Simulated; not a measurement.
# C₂H₄FNO: single points with varied inputs

How do the results and run time of C₂H₄FNO respond when the settings are drawn wide?

The runs use an electronic-structure code, Gaussian basis; the settings change from run to run.

### Step 1. The geometry

The geometry comes from an earlier relaxation with PBE0-D4/def2-TZVP; it is a stationary point, not always the lowest conformer.

SMILES `N/C(F)=C\O`, 9 atoms, charge 0, spin multiplicity 1.

Atoms are counted from 1 here; the program's logs count them from 0.

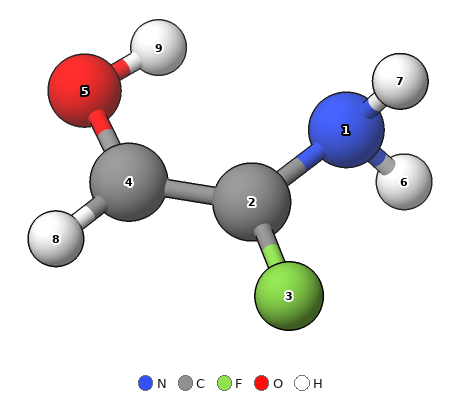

The structure; nitrogen blue, carbon grey, fluorine green, oxygen red, hydrogen white; atoms are numbered from 1 in the order of the file.

### Step 2. B3LYP5/6-31++G**

Options: charge -1, multiplicity 2.

The input, in.yaml:

```yaml
crystal:
  periodic: [false, false, false]
  atoms:
    - {symbol: N, position_ang: [0.308573, 1.167209, -0.253075]}
    - {symbol: C, position_ang: [0.565269, -0.187900, -0.077324]}
    - {symbol: F, position_ang: [1.843914, -0.607542, -0.251256]}
    - {symbol: C, position_ang: [-0.378492, -1.062436, 0.247314]}
    - {symbol: O, position_ang: [-1.670366, -0.719863, 0.436565]}
    - {symbol: H, position_ang: [0.502942, 1.489174, -1.193888]}
    - {symbol: H, position_ang: [0.807546, 1.754285, 0.404905]}
    - {symbol: H, position_ang: [-0.169938, -2.114905, 0.382001]}
    - {symbol: H, position_ang: [-1.721046, 0.235777, 0.287657]}
basis:
  gaussian: {orbitals: "6-31++G**"}
total_charge: -1
magnetization: {spin_polarized: true, initial_magnetization: 1}
hamiltonian: {xc: {name: B3LYP5}}
```

On the command line:

```bash
$ dft run in.yaml --threads 2 --pin off --events-out ev --progress --plain --max-ram 4352MiB
```

The log of the run:

```text
Functional definition: B3LYP5
  name "B3LYP5"
  cite "Stephens, Devlin, Chabalowski & Frisch, J. Phys. Chem. 98, 11623 (1994) doi:10.1021/j100096a001"
  cite "Becke, Phys. Rev. A 38, 3098 (1988) doi:10.1103/PhysRevA.38.3098"
  cite "Lee, Yang & Parr, Phys. Rev. B 37, 785 (1988) doi:10.1103/PhysRevB.37.785"
  cite "Vosko, Wilk & Nusair, Can. J. Phys. 58, 1200 (1980) doi:10.1139/p80-159"
  parameter a0 = 0.2
  parameter ax = 0.72
  parameter ac = 0.81
  exchange = (1 - a0 - ax)*slater_x + ax*b88_x + a0*exact_x
  correlation = (1 - ac)*vwn5_c + ac*lyp_c
1140 factors; their error is unknown
mean field evaluation 1: about -8382.7270 eV, gradient 3.7e1 eV
mean field evaluation 2: about -8373.4175 eV, gradient 6.1e1 eV
mean field evaluation 4: about -8388.1096 eV, gradient 3.9e0 eV
mean field evaluation 8: about -8388.1621 eV, gradient 2.2e-1 eV
mean field evaluation 16: about -8388.1623 eV, gradient 1.0e-3 eV
mean field evaluation 32: about -8387.4427 eV, gradient 1.2e0 eV
mean field -8388.16230528 eV, -308.2592790186 hartree, gradient 6.9e-6 eV, S^2 0.750089; 7 other end points of the search recorded, 0 dependent functions left out
reference -8388.16252120 eV, -308.2592869535 hartree; 21, 20 occupied and 98, 99 virtual orbitals, 1140 factors
Total energy: -8388.16252120 eV, -308.2592869535 hartree
```

Wall time 9 s (2 threads of Arm Neoverse V1, shared host).

⟨S²⟩ 0.750.

### Step 3. B2PLYP/cc-pVTZ-DK

Set apart from the defaults: the search for lower states set to full.

in.yaml, as its differences from that of step 2:

```diff
@@ -13,5 +13,5 @@
 basis:
-  gaussian: {orbitals: "6-31++G**"}
-total_charge: -1
-magnetization: {spin_polarized: true, initial_magnetization: 1}
-hamiltonian: {xc: {name: B3LYP5}}
+  gaussian: {orbitals: cc-pVTZ-DK}
+hamiltonian: {xc: {name: B2PLYP}}
+scf: {lower_state_search: full}
+output: {forces: true}
```

The command is unchanged.

The log of the run, cut to the lines that bear on the results:

```text
Functional definition: B2PLYP
  name "B2PLYP"
  cite "Grimme, J. Chem. Phys. 124, 034108 (2006) doi:10.1063/1.2148954"
  cite "Becke, Phys. Rev. A 38, 3098 (1988) doi:10.1103/PhysRevA.38.3098"
  cite "Lee, Yang & Parr, Phys. Rev. B 37, 785 (1988) doi:10.1103/PhysRevB.37.785"
[...]
1222 factors; integrals over basis functions are off by at most 9.8e-4 eV
[...]
mean field -8386.05852121 eV, -308.1819663798 hartree, gradient 8.4e-6 eV, S^2 0.000000; 0 other end points of the search recorded, 0 dependent functions left out
5 core orbitals not correlated: weight in the atoms' cores, before any rotation towards them, 1.000 or more for the frozen orbitals, at most 0.000 for the correlated occupied ones
reference -8386.05865054 eV, -308.1819711328 hartree; 15, 15 occupied and 186, 186 virtual orbitals, 1222 factors
second order -33.34380191 eV of doubles, -0.00000000 eV of singles
[...]
Total energy: -8395.06147706 eV, -308.5128189049 hartree
Relativity: scalar
Atom 0 at     0.308573     1.167209    -0.253075 Å, force    -0.076551     0.310469    -0.037098 eV/Å
Atom 1 at     0.565269    -0.187900    -0.077324 Å, force    -0.063923    -0.045570     0.019772 eV/Å
Atom 2 at     1.843914    -0.607542    -0.251256 Å, force     0.296488    -0.107144    -0.038745 eV/Å
Atom 3 at    -0.378492    -1.062436     0.247314 Å, force     0.260296    -0.326958     0.004734 eV/Å
Atom 4 at    -1.670366    -0.719863     0.436565 Å, force    -0.399048     0.092433     0.060365 eV/Å
Atom 5 at     0.502942     1.489174    -1.193888 Å, force     0.017223    -0.013451     0.069204 eV/Å
Atom 6 at     0.807546     1.754285     0.404905 Å, force    -0.007982    -0.035578    -0.062775 eV/Å
Atom 7 at    -0.169938    -2.114905     0.382001 Å, force    -0.025281     0.147142    -0.019466 eV/Å
Atom 8 at    -1.721046     0.235777     0.287657 Å, force    -0.001222    -0.021344     0.004009 eV/Å
Dipole moment:     0.064932     0.419450    -0.081979 e Å
```

Run time: 17 s. Hardware: 2 threads of Arm Neoverse V1, shared host; peak memory 0.65 GiB.

Largest force 0.418 eV/Å, dipole 2.08 D.

### Step 4. PBE-QIDH/6-31G

in.yaml, as its differences from that of step 3:

```diff
@@ -13,5 +13,3 @@
 basis:
-  gaussian: {orbitals: cc-pVTZ-DK}
-hamiltonian: {xc: {name: B2PLYP}}
-scf: {lower_state_search: full}
-output: {forces: true}
+  gaussian: {orbitals: 6-31G}
+hamiltonian: {xc: {name: PBE-QIDH}}
```

Launched as before.

The log of the run, cut to the lines that bear on the results:

```text
Functional definition: PBE-QIDH
  name "PBE-QIDH"
  cite "Brémond, Sancho-García, Pérez-Jiménez & Adamo, J. Chem. Phys. 141, 031101 (2014) doi:10.1063/1.4890314"
  cite "Perdew, Burke & Ernzerhof, Phys. Rev. Lett. 77, 3865 (1996) doi:10.1103/PhysRevLett.77.3865"
[...]
664 factors; integrals over basis functions are off by at most 2.5e-4 eV
[...]
mean field -8368.64939437 eV, -307.5421927688 hartree, gradient 3.2e-6 eV, S^2 0.000000; 0 other end points of the search recorded, 0 dependent functions left out
5 core orbitals not correlated: weight in the atoms' cores, before any rotation towards them, 1.000 or more for the frozen orbitals, at most 0.000 for the correlated occupied ones
reference -8368.64940053 eV, -307.5421929952 hartree; 15, 15 occupied and 33, 33 virtual orbitals, 664 factors
second order -16.30873068 eV of doubles, -0.00000000 eV of singles
Total energy: -8374.08564409 eV, -307.7419712612 hartree
```

It took 1.4 s on 2 threads of Arm Neoverse V1, shared host.

### Step 5. wB97/aug-cc-pVTZ

This run has charge +1, multiplicity 2, finite nuclei.

in.yaml, as its differences from that of step 4:

```diff
@@ -13,3 +13,6 @@
 basis:
-  gaussian: {orbitals: 6-31G}
-hamiltonian: {xc: {name: PBE-QIDH}}
+  gaussian: {orbitals: aug-cc-pVTZ, nuclear_model: gaussian}
+total_charge: 1
+magnetization: {spin_polarized: true, initial_magnetization: 1}
+hamiltonian: {xc: {name: wB97}}
+output: {forces: true}
```

Launched as before.

The log of the run, cut to the lines that bear on the results:

```text
Functional definition: wB97
  name "wB97"
  cite "Chai & Head-Gordon, J. Chem. Phys. 128, 084106 (2008) doi:10.1063/1.2834918"
  cite "Becke, J. Chem. Phys. 107, 8554 (1997) doi:10.1063/1.475007"
[...]
  # The coefficients of nought are those of the uniform gas.
[...]
      + integral(e_c_pw_opposite_spin*poly(b97_u_opposite, 1, cos1, cos2, cos3, cos4))
1280 factors; their error is unknown
612 factors; integrals over basis functions are off by at most 3.6e-5 eV
[...]
mean field -8385.31875787 eV, -308.1547805784 hartree, gradient 4.9e-5 eV, S^2 0.756662; 0 other end points of the search recorded, 0 dependent functions left out
[...]
reference -8385.31874550 eV, -308.1547801241 hartree; 20, 19 occupied and 302, 303 virtual orbitals, 1280 factors
Total energy: -8385.31874550 eV, -308.1547801241 hartree
Atom 0 at     0.308573     1.167209    -0.253075 Å, force    -0.278835    -0.978353     0.215235 eV/Å
Atom 1 at     0.565269    -0.187900    -0.077324 Å, force     4.669604     3.835492    -1.525078 eV/Å
Atom 2 at     1.843914    -0.607542    -0.251256 Å, force    -2.303799     0.154334     0.413262 eV/Å
Atom 3 at    -0.378492    -1.062436     0.247314 Å, force    -5.177542    -2.782915     1.447222 eV/Å
Atom 4 at    -1.670366    -0.719863     0.436565 Å, force     3.310305    -0.811105    -0.496396 eV/Å
Atom 5 at     0.502942     1.489174    -1.193888 Å, force     0.035808     0.006108    -0.207839 eV/Å
Atom 6 at     0.807546     1.754285     0.404905 Å, force     0.107571     0.068228     0.168161 eV/Å
Atom 7 at    -0.169938    -2.114905     0.382001 Å, force     0.001652    -0.177473     0.029293 eV/Å
Atom 8 at    -1.721046     0.235777     0.287657 Å, force    -0.364765     0.685683    -0.043860 eV/Å
Dipole moment:    -0.140569     0.274894    -0.018887 e Å
```

Run time: 43 s. Hardware: 2 threads of Arm Neoverse V1, shared host; peak memory 1 GiB.

Largest force 6.232 eV/Å, ⟨S²⟩ 0.757.

### Step 6. PBE-QIDH/def2-SVPD

Options: charge +1, multiplicity 2, atoms shaken by 0.15 Å, the search for lower states set to light.

The input, in.yaml:

```yaml
crystal:
  periodic: [false, false, false]
  atoms:
    - {symbol: N, position_ang: [0.279853, 1.205779, -0.242115]}
    - {symbol: C, position_ang: [0.484718, -0.338377, -0.193524]}
    - {symbol: F, position_ang: [1.939650, -1.144589, -0.278465]}
    - {symbol: C, position_ang: [-0.442199, -0.931682, 0.281794]}
    - {symbol: O, position_ang: [-1.834519, -0.724794, 0.570079]}
    - {symbol: H, position_ang: [0.448716, 1.376951, -1.240078]}
    - {symbol: H, position_ang: [0.377338, 1.492773, 0.551381]}
    - {symbol: H, position_ang: [-0.294999, -2.233672, 0.488043]}
    - {symbol: H, position_ang: [-1.645797, 0.210140, 0.438970]}
basis:
  gaussian: {orbitals: def2-SVPD}
total_charge: 1
magnetization: {spin_polarized: true, initial_magnetization: 1}
hamiltonian: {xc: {name: PBE-QIDH}}
scf: {lower_state_search: light}
output: {forces: true}
```

Same command.

The log of the run, cut to the lines that bear on the results:

```text
Functional definition: PBE-QIDH
  name "PBE-QIDH"
  cite "Brémond, Sancho-García, Pérez-Jiménez & Adamo, J. Chem. Phys. 141, 031101 (2014) doi:10.1063/1.4890314"
  cite "Perdew, Burke & Ernzerhof, Phys. Rev. Lett. 77, 3865 (1996) doi:10.1103/PhysRevLett.77.3865"
[...]
1357 factors; integrals over basis functions are off by at most 1.0e-3 eV
[...]
mean field -8349.37261015 eV, -306.8337840149 hartree, gradient 8.3e-6 eV, S^2 0.782731; 2 other end points of the search recorded, 0 dependent functions left out
5 core orbitals not correlated: weight in the atoms' cores, before any rotation towards them, 1.000 or more for the frozen orbitals, at most 0.000 for the correlated occupied ones
reference -8349.37262605 eV, -306.8337845995 hartree; 15, 14 occupied and 118, 119 virtual orbitals, 1357 factors
second order -26.55384228 eV of doubles, -0.00000000 eV of singles
[...]
Total energy: -8358.22390681 eV, -307.1590631678 hartree
Atom 0 at     0.279853     1.205779    -0.242115 Å, force    -0.674645   -12.586271   -13.996567 eV/Å
Atom 1 at     0.484718    -0.338377    -0.193524 Å, force    13.999416    11.409538    -4.192791 eV/Å
Atom 2 at     1.939650    -1.144589    -0.278465 Å, force    -5.846711     3.359083    -0.097667 eV/Å
Atom 3 at    -0.442199    -0.931682     0.281794 Å, force   -14.477106   -17.232713     7.497714 eV/Å
Atom 4 at    -1.834519    -0.724794     0.570079 Å, force     6.797124     0.805303    -1.407862 eV/Å
Atom 5 at     0.448716     1.376951    -1.240078 Å, force     0.498771     1.964321     1.171498 eV/Å
Atom 6 at     0.377338     1.492773     0.551381 Å, force     2.055705     6.012282    11.746323 eV/Å
Atom 7 at    -0.294999    -2.233672     0.488043 Å, force    -0.108860     4.242122    -0.679664 eV/Å
Atom 8 at    -1.645797     0.210140     0.438970 Å, force    -2.243694     2.026335    -0.040984 eV/Å
Dipole moment:    -0.488826     0.472201     0.009359 e Å
```

It took 29 s on 2 threads of Arm Neoverse V1, shared host; peak memory 0.83 GiB.

Largest force 23.723 eV/Å, ⟨S²⟩ 0.783.

### Step 7. PBE0/cc-pVDZ

Options: D3(BJ) dispersion, high accuracy.

The input, in.yaml:

```yaml
crystal:
  periodic: [false, false, false]
  atoms:
    - {symbol: N, position_ang: [0.308573, 1.167209, -0.253075]}
    - {symbol: C, position_ang: [0.565269, -0.187900, -0.077324]}
    - {symbol: F, position_ang: [1.843914, -0.607542, -0.251256]}
    - {symbol: C, position_ang: [-0.378492, -1.062436, 0.247314]}
    - {symbol: O, position_ang: [-1.670366, -0.719863, 0.436565]}
    - {symbol: H, position_ang: [0.502942, 1.489174, -1.193888]}
    - {symbol: H, position_ang: [0.807546, 1.754285, 0.404905]}
    - {symbol: H, position_ang: [-0.169938, -2.114905, 0.382001]}
    - {symbol: H, position_ang: [-1.721046, 0.235777, 0.287657]}
basis:
  gaussian: {orbitals: cc-pVDZ}
hamiltonian: {xc: {name: PBE0}, dispersion: d3bj}
accuracy: high
```

Launched as before.

The log of the run:

```text
Functional definition: PBE0
  name "PBE0"
  cite "Adamo & Barone, J. Chem. Phys. 110, 6158 (1999) doi:10.1063/1.478522"
  cite "Perdew, Burke & Ernzerhof, Phys. Rev. Lett. 77, 3865 (1996) doi:10.1103/PhysRevLett.77.3865"
  parent pbe
  parameter a = 0.25
  parameter kappa = 0.804
  parameter beta = 0.06672455060314922
  exchange = (1 - a)*pbe_x(kappa = kappa, mu = beta*pi^2/3) + a*exact_x
  correlation = pbe_c(beta = beta)
2107 factors; integrals over basis functions are off by at most 3.1e-9 eV
mean field evaluation 1: about -8378.4197 eV, gradient 5.1e1 eV
mean field evaluation 2: about -8376.3601 eV, gradient 6.1e1 eV
mean field evaluation 4: about -8383.4372 eV, gradient 2.6e0 eV
mean field evaluation 8: about -8383.7397 eV, gradient 5.1e-1 eV
mean field evaluation 16: about -8383.7401 eV, gradient 4.9e-5 eV
mean field -8383.74011469 eV, -308.0967665115 hartree, gradient 7.6e-8 eV, S^2 0.000000; 0 other end points of the search recorded, 0 dependent functions left out
reference -8383.74011674 eV, -308.0967665870 hartree; 20, 20 occupied and 70, 70 virtual orbitals, 2107 factors
Total energy: -8383.86334352 eV, -308.1012950876 hartree
```

It took 4.2 s on 2 threads of Arm Neoverse V1, shared host.

### Step 8. wB97/cc-pVTZ

Set apart from the defaults: unrestricted orbitals.

in.yaml, as its differences from that of step 7:

```diff
@@ -13,4 +13,4 @@
 basis:
-  gaussian: {orbitals: cc-pVDZ}
-hamiltonian: {xc: {name: PBE0}, dispersion: d3bj}
-accuracy: high
+  gaussian: {orbitals: cc-pVTZ}
+magnetization: {spin_polarized: true, initial_magnetization: 0}
+hamiltonian: {xc: {name: wB97}}
```

The command is unchanged.

The log of the run, cut to the lines that bear on the results:

```text
Functional definition: wB97
  name "wB97"
  cite "Chai & Head-Gordon, J. Chem. Phys. 128, 084106 (2008) doi:10.1063/1.2834918"
  cite "Becke, J. Chem. Phys. 107, 8554 (1997) doi:10.1063/1.475007"
[...]
  # The coefficients of nought are those of the uniform gas.
[...]
      + integral(e_c_pw_opposite_spin*poly(b97_u_opposite, 1, cos1, cos2, cos3, cos4))
1056 factors; their error is unknown
310 factors; integrals over basis functions are off by at most 2.0e-5 eV
[...]
mean field -8393.93623691 eV, -308.4714670920 hartree, gradient 1.2e-5 eV, S^2 0.000000; 0 other end points of the search recorded, 0 dependent functions left out
reference -8393.93622871 eV, -308.4714667907 hartree; 20, 20 occupied and 186, 186 virtual orbitals, 1056 factors
Total energy: -8393.93622871 eV, -308.4714667907 hartree
```

Wall time 16 s (2 threads of Arm Neoverse V1, shared host).

⟨S²⟩ 0.000.

### Step 9. SVWN5/6-31++G**

Set apart from the defaults: atoms shaken by 0.15 Å, density fitting with def2-universal-jkfit.

The input, in.yaml:

```yaml
crystal:
  periodic: [false, false, false]
  atoms:
    - {symbol: N, position_ang: [0.542107, 1.358775, -0.004884]}
    - {symbol: C, position_ang: [0.618423, -0.413204, -0.090597]}
    - {symbol: F, position_ang: [1.843805, -0.591498, -0.182068]}
    - {symbol: C, position_ang: [-0.465668, -0.963004, 0.197333]}
    - {symbol: O, position_ang: [-1.714800, -0.572178, 0.309503]}
    - {symbol: H, position_ang: [0.586492, 1.417907, -1.042980]}
    - {symbol: H, position_ang: [1.226638, 1.534482, 0.141850]}
    - {symbol: H, position_ang: [0.078364, -2.055854, 0.257269]}
    - {symbol: H, position_ang: [-1.692579, 0.458436, 0.472247]}
basis:
  gaussian: {orbitals: "6-31++G**", fitting: {mean_field: def2-universal-jkfit}}
hamiltonian: {xc: {name: SVWN5}}
```

Launched as before.

The log of the run:

```text
Functional definition: SVWN5
  name "SVWN5"
  cite "Dirac, Proc. Camb. Phil. Soc. 26, 376 (1930) doi:10.1017/S0305004100016108"
  cite "Slater, Phys. Rev. 81, 385 (1951) doi:10.1103/PhysRev.81.385"
  cite "Vosko, Wilk & Nusair, Can. J. Phys. 58, 1200 (1980) doi:10.1139/p80-159"
  exchange = slater_x
  correlation = vwn5_c
453 factors; integrals over basis functions are off by at most 2.7e-1 eV
mean field evaluation 1: about -8304.0373 eV, gradient 9.4e1 eV
mean field evaluation 2: about -8209.8976 eV, gradient 1.8e2 eV
mean field evaluation 4: about -8321.4155 eV, gradient 1.8e1 eV
mean field evaluation 8: about -8322.2040 eV, gradient 3.5e-1 eV
mean field evaluation 16: about -8322.2033 eV, gradient 3.6e-5 eV
mean field -8322.20325907 eV, -305.8353287788 hartree, gradient 6.6e-5 eV, S^2 0.000000; 0 other end points of the search recorded, 0 dependent functions left out
reference -8322.20333009 eV, -305.8353313889 hartree; 20, 20 occupied and 99, 99 virtual orbitals, 453 factors
Total energy: -8322.20333009 eV, -305.8353313889 hartree
```

Wall time 0.85 s (2 threads of Arm Neoverse V1, shared host).

### Step 10. The runs in one table

```tsv
level	charge	multiplicity	geometry	functions	energy (eV)	time
B3LYP5/6-31++G**	-1	2	relaxed	119	-8388.163	9 s
B2PLYP/cc-pVTZ-DK	0	1	relaxed	206	-8395.061	17 s
PBE-QIDH/6-31G	0	1	relaxed	53	-8374.086	1.4 s
wB97/aug-cc-pVTZ	1	2	relaxed	322	-8385.319	43 s
PBE-QIDH/def2-SVPD	1	2	shaken	138	-8358.224	29 s
PBE0/cc-pVDZ	0	1	relaxed	90	-8383.863	4.2 s
wB97/cc-pVTZ	0	1	relaxed	206	-8393.936	16 s
SVWN5/6-31++G**	0	1	shaken	119	-8322.203	0.85 s
```

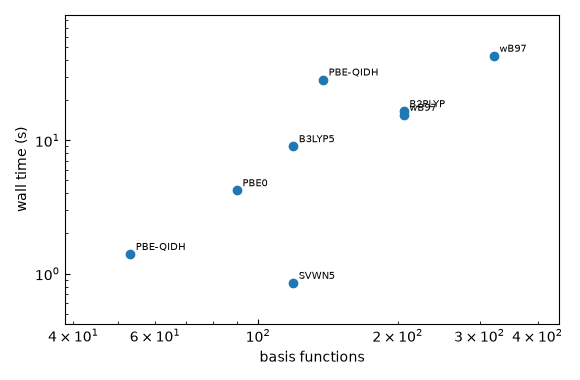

Wall time against the number of basis functions (shared host).

### Step 11. Summary of results

| quantity | value |
| --- | --- |
| runs | 8 |
| quickest | SVWN5/6-31++G**, 0.85 s |
| slowest | wB97/aug-cc-pVTZ, 43 s |
| spread of total energies, same state and geometry | 21.0 eV |

In words: Run time spans a factor of 51, from SVWN5/6-31++G** to wB97/aug-cc-pVTZ. Total energies of the same state differ by 21 eV between levels (basis, cores and relativity included), so only differences within one level mean anything. At the PBE0-D4/def2-TZVP geometry and in the same state, other levels leave forces up to 0.42 eV/Å (B2PLYP/cc-pVTZ-DK).
